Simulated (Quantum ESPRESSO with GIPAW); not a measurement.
# Parts of the ³¹P shielding in AlPO₄

AlPO₄, cubic, space group F4̄3m (No. 216). Shieldings were computed by the GIPAW method with PBEsol in Quantum ESPRESSO, after the atoms had been relaxed in the given cell. The method adds up four parts: the currents of the core electrons, of the valence electrons as smooth waves, and two corrections for what these waves miss close to the nucleus, one diamagnetic and one paramagnetic.

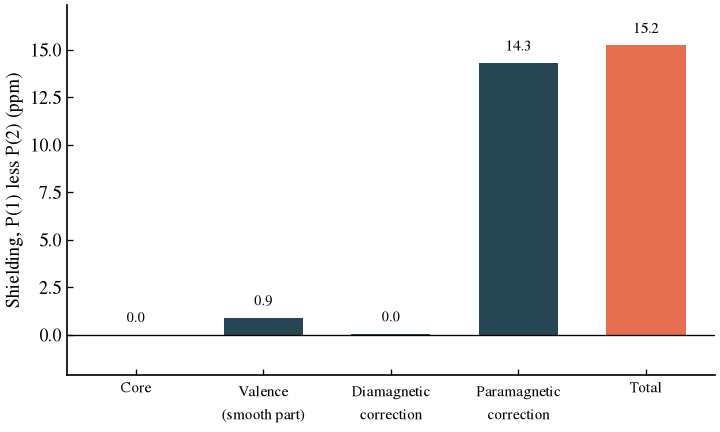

| site | neighbours | core | valence | diamagnetic corr. | paramagnetic corr. | shielding (ppm) |
| --- | --- | --- | --- | --- | --- | --- |
| P(2) | four O at 1.51 to 1.53 Å, all of them bridging | 907.9 | −36.2 | −1.9 | −552.6 | 317.1 |
| P(1) | four O at 1.52 Å, all of them bridging | 907.9 | −35.3 | −1.9 | −538.3 | 332.3 |

P(1) is shielded by 15.2 ppm more than P(2). Most of this, 14.3 ppm, comes from the paramagnetic correction. The core part is that of the free atom and so the same on both. The paramagnetic part depends on how easily the field mixes filled with empty states around the atom, which is where neighbours and bonds tell. NMR of AlPO₄ has been measured on another structure (R3̄).

Measured cost of this study's runs, whether or not they are used above (PBEsol, AlPO4, 30 atoms, k-mesh 2×2×2, cutoff 55 Ry), all on 8 MPI ranks of Arm Neoverse N1, shared host:

| program | run | wall time |
| --- | --- | --- |
| Quantum ESPRESSO's pw.x | SCF | 8.3 min |
| Quantum ESPRESSO's gipaw.x | NMR shieldings | 43 min |

Each time is that of one step. Some steps read the files of earlier runs, which need not all be listed here.

[This study's Quantum ESPRESSO runs used a patched development version (8.0dev).]
